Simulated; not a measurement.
# Structure of B₂O₃

B₂O₃ (space group P3₁21, No. 152), with a = 4.342 Å and c = 8.391 Å. The picture shows the structure after relaxing cell and atoms with r²SCAN.

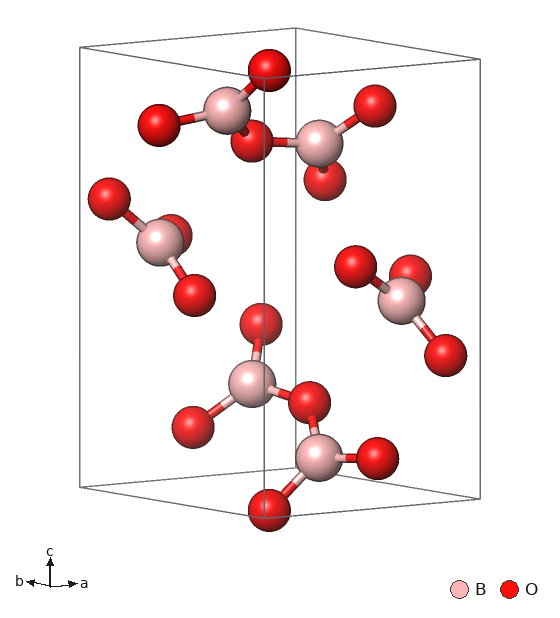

The frame is the conventional cell. Atoms beyond the cell are drawn where they complete the neighbours of those inside.

Each B has three O neighbours, 1.36–1.37 Å away, in a flat triangle. Each O is bound to two B. The bonds link all atoms into one three-dimensional net.

With 3 formula units in a cell of 137.0 Å³ the density is 2.53 g/cm³. Whether B₂O₃ takes this structure at room conditions isn't tested here.

Run time: 78 s on 4 threads of Arm Neoverse N1, shared host (cell relaxation, r2SCAN, B2O3, 15 atoms, k-mesh 7×7×4, cutoff 500 eV).
